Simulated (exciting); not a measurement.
Consider AgI, space group Fm-3m.

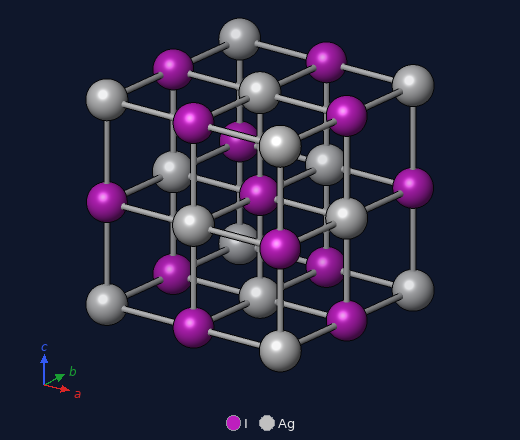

The structure (iodine pink, silver light grey). Some periodic images of atoms are drawn too.

```xyz
2
Lattice="0.0000 3.0335 3.0335 3.0335 0.0000 3.0335 3.0335 3.0335 0.0000" Properties=species:S:1:pos:R:3 pbc="T T T"
I     3.0335    3.0335    3.0335
Ag    0.0000    0.0000    0.0000
```

Absorber: atom 2, with 6 I at 3.03 Å (octahedral, site symmetry m-3m). Method: exciting, all-electron LAPW+lo, LDA, exchange and screened direct term (singlet BSE), 4×4×4 shifted k points, 21 conduction bands, |G+q| up to 3 bohr⁻¹ (2 in the exchange term), full RPA screening with nempty = 45, Lorentzian half width 1.2 eV.

Q: What does the Ag L₃ spectrum look like, and is there a bound core exciton?

Bound core exciton? Undecided on this mesh: the first bright state (over 5 % of the brightest) lies at 0.04 eV from the Kohn–Sham onset and at -0.36 eV from the lowest bare transition of its own mesh. Maxima (height): 5.2 eV (0.92), 11.9 eV (1.00) and 15.4 eV (0.92).

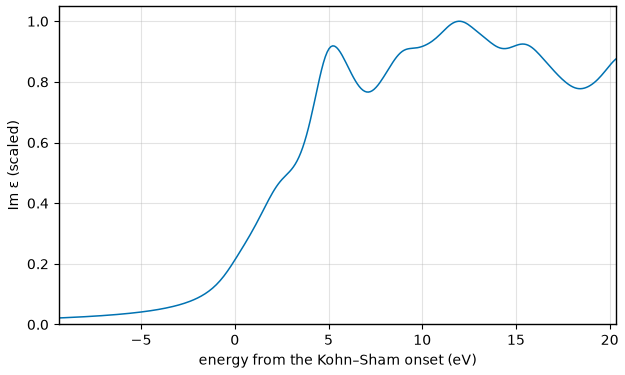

Energy from the Kohn–Sham onset, core level to the lowest empty state found on the meshes used; Im ε in relative units.

A mesh of 64 points doesn't converge binding energies, and fine structure above the first lines is partly noise of the mesh. Exchange and the short-range direct term aren't converged in the kernel cutoff. The zero comes from the unshifted 4×4×4 ground-state mesh; it is exact only where the band minimum lies on that mesh. The conduction states carry no spin here, so the exchange coupling to the spinor core hole is only partly held. This core level is treated alone, with no coupling to its spin–orbit partner. The Kohn–Sham onset, 3283 eV, is no photon energy (tabulated edge of the element: 3351 eV): the scale needs a rigid shift. No quasiparticle correction widens the gap or stretches the bands. Vibrations and energy-dependent lifetimes are left out. The structure is a published determination, not relaxed.

Measured cost of this study's runs, whether or not they are used above (exciting, LDA, LAPW, AgI, 2 atoms, k-mesh 4×4×4), all on 2 MPI ranks of Arm Neoverse V1, shared host:

| run | empty bands | runs | wall time |
| --- | --- | --- | --- |
| SCF | – | 2 | 18 to 20 s each |
| core-level BSE | 21 | 1 | 19 min |

Each time is that of one step. Some steps read the files of earlier runs, which need not all be listed here.

[Banner, clock and machine lines of the logs are left out without a mark of their own.]

[Logs are printed without paths, hosts, clocks, repeated set-up lines and the standing remarks that a program may print on its own settings, such as how far it seeks lower states.]

[Hosts, paths, dates, database ids (printed as entryN), source tags and the programs' standing remarks are cut or masked in the printed files.]
